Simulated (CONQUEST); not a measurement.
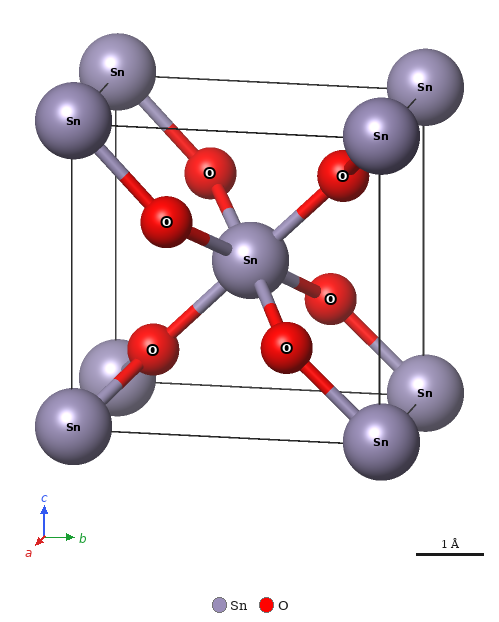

Figure 1. The input geometry (ball-and-stick view of the cell of the calculation, seen slightly off an axis). Near neighbours in the crystal (not all of them lie inside the picture): Sn has 6 O at 2.00 to 2.14 Å; O has 3 Sn at 2.00 to 2.14 Å.

## Run report: SnO2, converge calculation

System: SnO2 (P1, 6 atoms in the cell).
Method: Kohn-Sham DFT of a periodic cell, PBE, PseudoDojo NC PBE, no spin polarisation (CONQUEST 1.3).

The structure derives from an entry of the Crystallography Open Database. It belongs to a series of runs on one base structure; here: scf_tolerance = 0.001.

## Input file
```
IO.Title SnO2
IO.Coordinates coords.dat
IO.FractionalAtomicCoords T
IO.Iprint 2
IO.Iprint_init 1
General.NumberOfSpecies 2
General.PseudopotentialType hamann
AtomMove.TypeOfRun static
AtomMove.FullStress T
Grid.GridCutoff 150
DM.SolutionMethod diagon
Diag.MPMesh T
Diag.GammaCentred T
Diag.MPMeshX 6
Diag.MPMeshY 4
Diag.MPMeshZ 4
Diag.kT 0.00183747
minE.SCTolerance 0.001
SC.MaxIters 100
IO.AtomChargeOutput T
%block ChemicalSpeciesLabel
1 118.710 Sn
2 16.000 O
%endblock
```

Machine: 1 thread of AMD EPYC (Zen 3), 24 GiB of memory available, shared host.

Launched with:
```bash
OMP_NUM_THREADS=1 Conquest
```

## The program's output
```
Simulation cell dimensions:     6.0216 a0 x     8.9535 a0 x     8.9535 a0

      Atomic coordinates (a0)
         Atom         X         Y         Z  Species
            1    2.9955    4.5619    4.4646        1
            2    6.0109    0.0550    0.0874        1
            3    3.0442    1.7433    1.7242        2
            4    0.0206    6.2605    2.7101        2
            5    3.0702    7.2729    7.0906        2
            6    5.9471    2.7442    6.1918        2

         Monkhorst-Pack mesh:   6 x   4 x   4 gamma-centred
        This calculation includes non-local pseudopotentials,
         with a maximum core radius of      7.58370955

    Job title: SnO2
    Job to be run: static calculation

    Ground state search:
      Support functions represented with PAO basis
      1:1 PAO to SF mapping
      Non-spin-polarised electrons
      Solving for the K matrix using diagonalisation
      Using Fermi-Dirac smearing

    Integration grid size:     36 x   60 x   60

    Integration grid spacing:  0.167 a0 x 0.149 a0 x 0.149 a0

    Number of species:  2
    --------------------------------------------------------
    |   #  mass (au)  Charge (e)  SF Rad (a0)  NSF  Label  |
    --------------------------------------------------------
    |   1    118.710      14.000        7.862   18  Sn     |
    |   2     16.000       6.000        5.185   13  O      |
    --------------------------------------------------------
          SCF tolerance:                 0.00100000
          SCF iterations:               100

    The functional used will be GGA PBE96

           radial cut-off to be used is taken to be max PAO cut-off radius for this species:    7.583710

           greatest ang. mom. for making density from PAOs:  2

           radial cut-off to be used is taken to be max PAO cut-off radius for this species:    4.914330

           greatest ang. mom. for making density from PAOs:  2
    Minimum blocs/proc is     2025. Maximum blocs/proc is     2025
    set_atom_dens: In set_atomic_density, electrons :      52.000000000000
 matrix_size & matrix_size_padH =           88          88

    Screened ion int: energy:    -170.136737964418 Ha

    new_SC_potl: Starting.  Tolerance:  0.10000E-02

    PulayMixSC: Starting Pulay mixing, A_up =  0.500 A_dn =  0.500
    PulayMixSC: Spin non-polarised calculation.
          Harris-Foulkes Energy            :      -223.918114690008025 Ha
          (TS=0 as O(N) or entropic contribution is negligible)
          DFT Total Energy                 :      -223.363094887117455 Ha
          Total number of electrons        :        51.999999999998863
    PulayMixSC: Pulay iteration     1 residual:              0.70716E-02
          Harris-Foulkes Energy            :      -223.730564744825756 Ha
          GroundState Energy (E-(1/2)TS)   :      -223.730566939107575 Ha
          Free Energy (E-TS)               :      -223.730569133389423 Ha
          DFT Total Energy                 :      -223.652744303564532 Ha
          Total number of electrons        :        52.000013694240309
    PulayMixSC: Pulay iteration     2 residual:              0.37151E-02
          Harris-Foulkes Energy            :      -223.702333851311181 Ha
          GroundState Energy (E-(1/2)TS)   :      -223.702333862095657 Ha
          Free Energy (E-TS)               :      -223.702333872880104 Ha
          DFT Total Energy                 :      -223.700827699554452 Ha
          Total number of electrons        :        52.000019350135567
    PulayMixSC: Pulay iteration     3 residual:              0.10523E-02
          Harris-Foulkes Energy            :      -223.701550482529683 Ha
          GroundState Energy (E-(1/2)TS)   :      -223.701550572852284 Ha
          Free Energy (E-TS)               :      -223.701550663174913 Ha
          DFT Total Energy                 :      -223.700429839876165 Ha
          Total number of electrons        :        52.000027793871723
    PulayMixSC: Pulay iteration     4 residual:              0.30581E-03
    PulayMixSC: Reached SCF tolerance of  0.30581E-03 after      4 iterations
      | Number of electrons      =        52.000028
      |* band energy as 2Tr[K.H] =       -36.342192552524907 Ha
      |  screened ion-ion energy =      -170.136737964418217 Ha
      |  Ha correction           =        -0.328519575661580 Ha
      |  XC correction           =       -16.890767257857863 Ha
      | GS Energy as E-(1/2)TS   =      -223.701550572852284 Ha
      | Free Energy as E-TS      =      -223.701550663174913 Ha
      |* Harris-Foulkes energy   =      -223.701550482529683 Ha
      |* DFT total energy        =      -223.700429839876165 Ha
      |  estimated accuracy      =        -0.001120642653518 Ha

    force: Forces on atoms (Ha/a0)
    force:  Atom   X              Y              Z
    force:     1  -0.0021347474  -0.0169831211   0.0069510096
    force:     2   0.0133021452  -0.0034435965  -0.0374722570
    force:     3  -0.0089799891   0.0114215333   0.0097190023
    force:     4  -0.0036190535  -0.0070826341   0.0014508728
    force:     5  -0.0092299963   0.0188698511   0.0239281349
    force:     6   0.0114251940   0.0043049035  -0.0040586799

    force: Maximum force :        0.03747226(Ha/a0) on atom         2 in z direction
    force: Force Residual:        0.02409894 Ha/a0
    force: Total stress:        -22.46483039     0.98785175    -0.76713354 GPa
                             0.98785175   -16.60307422    -0.13286571
                            -0.76713354    -0.13286571   -15.58743864
    force: Average pressure:     18.21844775 GPa

    force: Finished force
    get_E_and_F: Change in energy during last step of electronic optimisation:  0.78337E-03

    BIBLIOGRAPHY: Please consider citing the following references in the conquest.bib file

    CONQUEST:         Bowler2002pt, Miyazaki2004, Nakata2020
    Basis:            Bowler2019
    DM:               Bowler:2006xr
    Pseudopotentials: Hamann2013, Bowler2019
    XC functional:    Perdew1996
```

## Key numbers

```json
{"quantity": "outcome", "value": "converged"}
{"quantity": "space group (tolerance 0.01 Å)", "value": "P1 (1)"}
{"quantity": "electrons treated", "value": "52"}
{"quantity": "free energy", "value": "−6087.2293 eV"}
{"quantity": "Fermi energy of the self-consistent step", "value": "−6.405 eV"}
{"quantity": "gap on the k-point mesh", "value": "0.83 eV"}
{"quantity": "pressure", "value": "18.22 GPa"}
{"quantity": "largest force (length of the vector)", "value": "2.052 eV/Å"}
{"quantity": "wall time", "value": "64 s"}
{"quantity": "peak memory", "value": "1.1 GiB"}
```

## Notes

Settings chosen away from the usual ones: scf_tolerance = 0.001. The settings depart from the standard set-up of this series, which can bear on the numbers.
